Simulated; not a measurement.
**Run report: CoSi₂, single-point calculation**

The run: single-point calculation of CoSi₂ (9 atoms in the cell). Method and program: DFT PBEsol, scalar-relativistic, plane waves, PAW, no spin polarisation.

The structure derives from an entry of the Crystallography Open Database. It belongs to a series of runs on one base structure; here: bulk in the cell of the (1 1 1) plane. Figures and captions count atoms from 1; the log counts them from 0 in places.

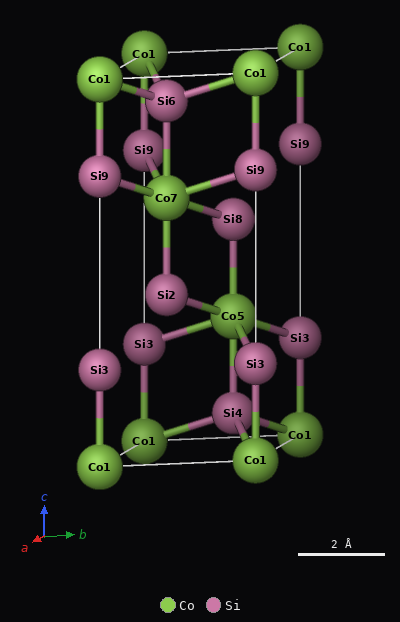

The input geometry (ball-and-stick view of the cell of the calculation, seen slightly off an axis; atoms are numbered from 1 in the order of the input). An atom can appear more than once, as a periodic image. Near neighbours in the periodic cell (some may lie outside the picture): Co has 8 Si at 2.30 Å; Si has 4 Co at 2.30 Å.

## Input file
```yaml
crystal:
  lattice:
    - [3.7564884075, 0.0, 0.0]
    - [-1.8782442038, 3.2532143899, 0.0]
    - [0.0, 0.0, 9.2014798231]
  atoms:
    - { symbol: Co, position: [0.0, 0.0, 0.0] }
    - { symbol: Si, position: [0.6666666667, 0.3333333333, 0.4166666667] }
    - { symbol: Si, position: [1.0, 1.0, 0.25] }
    - { symbol: Si, position: [0.3333333333, 0.6666666667, 0.0833333333] }
    - { symbol: Co, position: [0.3333333333, 0.6666666667, 0.3333333333] }
    - { symbol: Si, position: [0.6666666667, 0.3333333333, 0.9166666667] }
    - { symbol: Co, position: [0.6666666667, 0.3333333333, 0.6666666667] }
    - { symbol: Si, position: [0.3333333333, 0.6666666667, 0.5833333333] }
    - { symbol: Si, position: [0.0, 0.0, 0.75] }
basis:
  ecutwfc: 420
kpoints:
  mp_grid: { grid: [12, 12, 4] }
hamiltonian:
  xc: pbesol
scf:
  occupations: { method: gaussian, width: 0.1 }
output:
  forces: true
  stress: true
  eigenvalues: true
```

Launch command:
```bash
dft run input.yaml --threads 4 --pin off --max-ram 11264MiB --backend cpu --events-out ev --progress --plain --runs-dir out
```

## Log
```
Engine: dft, aarch64-unknown-linux-gnu
Pseudopotentials: kind: paw
Pseudopotential: Co, paw, valence charge 17, recommended cutoff 420 eV (normal), Co.paw
Pseudopotential: Si, paw, valence charge 4, recommended cutoff 420 eV (normal), Si.paw
Functional definition: PBEsol
  exchange = pbesol_x
  correlation = pbesol_c
Crystal: 9 atoms, lattice volume = 112.448 Å³
Basis set: ecut = 420 eV, 2227 PW (Γ), exchange–correlation on 54×54×128 points (8 copies of the dense FFT grid, shifted against one another)
Bands: 47, of which v1, the nominal top of the filled ones, is band 38 counted from 1 (37 counted from 0)
Symmetry: 36 space group operations
Space group: Fm-3m (ITA 225), of the structure as read, at distance tolerance 4.8e-5 Å
k-points: 69 of 576
Non-local potential: Co, projectors of the file, l = 0: 3, l = 1: 2, l = 2: 3, l = 3: 1
Non-local potential: Si, projectors of the file, l = 0: 2, l = 1: 2, l = 2: 2
PAW form: soft (Blöchl's): semilocal exchange-correlation on the pseudo side does not see the compensation charge
PAW frozen core: Co, regenerated for the run's functional, and the local potential with it (the file was generated under x = pbe(κ = 0.804, μ = 0.2195149727645171), c = pbe(β = 0.06672455060314922))
PAW frozen core: Si, regenerated for the run's functional, and the local potential with it (the file was generated under x = pbe(κ = 0.804, μ = 0.2195149727645171), c = pbe(β = 0.06672455060314922))
PAW one-centre angular grid: Co, 590 points (default); XC on 64 Gauss nodes
PAW one-centre angular grid: Si, 110 points (default); XC on 64 Gauss nodes
Initial density: superposition of atomic densities (neutral atoms: chi_scale 0, normalization atom), corrected by the library's trained network
Initial wavefunctions: pseudopotential atomic-orbital guess
Functional: x = pbesol(κ = 0.804, μ = 0.12345679012345678), c = pbesol(β = 0.046)
SCF iter   1: F=—  HF=-19013.184769 eV  |F-HF|=—  |Δ(HF+E_count)|=         —  Δρ=1.81e-2  dr2=2.58e-1  ethr=1.77e-3  ⟨swp⟩=7.2  Hψ=13609  notcnv=0  defer=11
preconditioner: auto → Kerker (q_TF=auto, 2.550 Å⁻¹)  [metal: Δε(μ)=0.010 eV  Ē_g=7.305 eV  σ=0.100 eV  W_gap=0.06  n_scr=36 (ndim 8)  ℏωp=25.0 eV  f_vac=0.003  D(μ)=3.63/eV (n_scr^D=36)]
SCF iter   2: F=—  HF=-19013.160002 eV  |F-HF|=—  |Δ(HF+E_count)|=   2.48e-2  Δρ=6.27e-3  dr2=4.15e-2  ethr=3.44e-4  ⟨swp⟩=2.0  Hψ=4239  notcnv=0  defer=189
SCF iter   3: F=—  HF=-19013.156768 eV  |F-HF|=—  |Δ(HF+E_count)|=   3.23e-3  Δρ=1.21e-3  dr2=2.29e-3  ethr=5.54e-5  ⟨swp⟩=1.8  Hψ=3438  notcnv=0  defer=189
SCF iter   4: F=—  HF=-19013.156956 eV  |F-HF|=—  |Δ(HF+E_count)|=   1.88e-4  Δρ=4.52e-4  dr2=4.05e-4  ethr=3.06e-6  ⟨swp⟩=2.0  Hψ=4365  notcnv=0  defer=189
SCF iter   5: F=—  HF=-19013.156990 eV  |F-HF|=—  |Δ(HF+E_count)|=   3.45e-5  Δρ=2.94e-4  dr2=7.35e-5  ethr=5.40e-7  ⟨swp⟩=2.0  Hψ=4714  notcnv=0  defer=189
SCF iter   6: F=—  HF=-19013.156988 eV  |F-HF|=—  |Δ(HF+E_count)|=   1.90e-6  Δρ=1.79e-4  dr2=2.24e-5  ethr=9.80e-8  ⟨swp⟩=2.0  Hψ=4207  notcnv=0  defer=189
SCF iter   7: F=—  HF=-19013.156987 eV  |F-HF|=—  |Δ(HF+E_count)|=   8.24e-7  Δρ=6.45e-5  dr2=2.57e-6  ethr=2.98e-8  ⟨swp⟩=1.0  Hψ=3044  notcnv=0  defer=189
SCF iter   8: F=-19013.156987 eV  HF=-19013.156987 eV  |F-HF|=9.08e-9  |Δ(HF+E_count)|=   1.73e-7  Δρ=4.84e-6  dr2=1.60e-8  ethr=1.33e-10  ⟨swp⟩=10.3  Hψ=15563  notcnv=0
SCF 1 converged in 8 iterations: F = -19013.156987 eV  dr2 = 1.60e-8
  greatest PAW one-centre occupation: 1.000 electrons in one spin orbital (limit 2), on the Co atom at site 6 (counted from 0), in its partial waves of l = 1
SCF converged after 8 iterations
Free energy (F): -19013.156987 eV
Harris-Foulkes:  -19013.156987 eV  (|F-HF|=9.08e-9)
Internal energy: -19013.138809 eV  (E = F + TS)
E sigma→0 (E₀):  -19013.147898 eV
Entropy (-TS):   -0.018178 eV (-2.020 meV/atom)
Fermi energy:    13.142874 eV
--- Per-component energies (eV) ---
  E_band       = -831.103399
  E_kinetic    = 1649.195553
  E_local      = -12208.416785  (includes V_loc(G=0)·N_el)
  E_nonlocal   = 1511.172870
  E_hartree    = 5310.713859
  E_xc         = -818.581101
  E_vxc        = -917.784205  (∫ρ·V_xc dr)
  E_paw        = -7445.535246  (= ΣΔE_a)
  E_vpaw       = -1486.711681  (= ΣTr[D̂ρ^β])
  E_aug_tail   = 0.000223  (compensation charges beyond the density's cutoff)
  E_ewald      = -7012.442803
  E_core_change = 0.754622  (= ΣΔE_core)
  E_smearing   = -0.018178  (= −TS)
  E_closure    = -0.000000  (closes the sum)
  Σ components = -19013.156987   (vs F -19013.156987, Δ=0.00e0)
--- Forces (eV/Å), atoms counted from 1 ---
  atom   1  Co     0.00000000    -0.00000000     0.00000000
  atom   2  Si     0.00000000     0.00000000    -0.02332316
  atom   3  Si    -0.00000000    -0.00000000     0.02332316
  atom   4  Si     0.00000000     0.00000000    -0.02332316
  atom   5  Co     0.00000000    -0.00000000     0.00000000
  atom   6  Si    -0.00000000    -0.00000000     0.02332316
  atom   7  Co    -0.00000000     0.00000000    -0.00000000
  atom   8  Si    -0.00000000    -0.00000000     0.02332316
  atom   9  Si     0.00000000     0.00000000    -0.02332316
  max |Σ_I F_I| component: 3.70e-17 eV/Å
--- Stress (GPa, compression-positive) ---
        0.137985      -0.000000      -0.000000
       -0.000000       0.137985      -0.000000
        0.000000      -0.000000      -0.356817
  P = ⅓ Tr σ = -0.0269 GPa (-0.269 kbar)
--- Band table (eV; the first three rows and the last of 69) ---
  k-point 0: bands = ["-81.3169", "-81.3169", "-81.3168", "-44.7837", "-44.7837", "-44.7816", "-44.7744", "-44.7744", "-44.7744", "-44.7744", "-44.7741", "-44.7741", "-0.1429", "1.5361", "1.5361", "5.9203", "5.9203", "8.9740", "8.9780", "8.9780", "9.3851", "9.3851", "9.3851", "9.3851", "11.1130", "11.1130", "11.1130", "11.1130", "11.1881", "11.1881", "11.4997", "11.4997", "13.6412", "13.6412", "13.6412", "13.6412", "14.1984", "15.8858", "15.8858", "16.5905", "16.5937", "16.5937", "16.7207", "16.7240", "16.7240", "16.8990", "16.8990"]
  k-point 1: bands = ["-81.3169", "-81.3169", "-81.3169", "-44.7842", "-44.7830", "-44.7818", "-44.7745", "-44.7745", "-44.7743", "-44.7743", "-44.7741", "-44.7741", "-0.0351", "0.8140", "2.4267", "4.7266", "7.0679", "8.7223", "9.0165", "9.0165", "9.2621", "9.2621", "9.4530", "9.4530", "11.0407", "11.0407", "11.0591", "11.1548", "11.1548", "11.3198", "11.3198", "12.2691", "12.9978", "12.9978", "14.2314", "14.3928", "14.3928", "15.2329", "15.6123", "15.8962", "15.8962", "15.9239", "16.7427", "16.7427", "17.1955", "17.1955", "17.4602"]
  k-point 2: bands = ["-81.3169", "-81.3169", "-81.3169", "-44.7844", "-44.7823", "-44.7823", "-44.7745", "-44.7745", "-44.7742", "-44.7742", "-44.7742", "-44.7742", "0.2860", "0.2860", "3.2398", "3.8041", "8.0428", "8.0428", "9.1220", "9.1220", "9.1220", "9.1220", "9.4716", "9.4716", "10.9169", "11.0822", "11.0822", "11.0822", "11.0822", "11.4768", "11.4768", "12.6936", "12.6936", "13.3549", "13.3549", "15.1553", "15.1553", "15.1553", "15.1553", "15.1560", "15.1560", "15.9071", "16.6945", "16.6945", "17.6252", "17.6252", "17.6252"]
  k-point 68: bands = ["-81.3168", "-81.3168", "-81.3168", "-44.7828", "-44.7828", "-44.7828", "-44.7759", "-44.7759", "-44.7759", "-44.7756", "-44.7756", "-44.7756", "4.2858", "4.2858", "4.2858", "4.5541", "4.5541", "4.5541", "7.7857", "7.7857", "7.7857", "8.0623", "8.0623", "8.0623", "10.3551", "10.3551", "10.3551", "10.9210", "10.9210", "10.9210", "11.3046", "11.3046", "11.3046", "11.9200", "11.9200", "11.9200", "12.5174", "12.5174", "12.5174", "16.2357", "16.2357", "16.2357", "16.9433", "16.9433", "16.9433", "20.0421", "20.0421"]
```

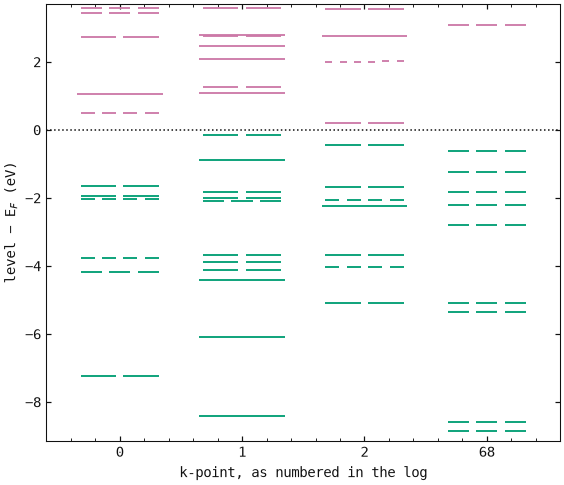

Kohn–Sham levels near the Fermi level (dotted) at the few k-points that the log prints; levels within 0.02 eV of each other stand side by side. The system is metallic on the full mesh.

## Results in brief

```tsv
quantity	value
outcome	converged
space group (tolerance 0.01 Å)	Fm-3m (225)
electrons treated	75
free energy	−19013.1570 eV
Fermi energy	13.143 eV
gap on the k-point mesh	none (metallic)
pressure	−0.03 GPa
largest force (length of the vector)	0.023 eV/Å
hardware	4 threads of Arm Neoverse V2, 24 GiB of memory available, shared host
wall time	4.7 s (CPU time 18 s)
peak memory	0.61 GiB
```

## Remarks

The run has no spin polarisation, so a magnetic state may lie lower.
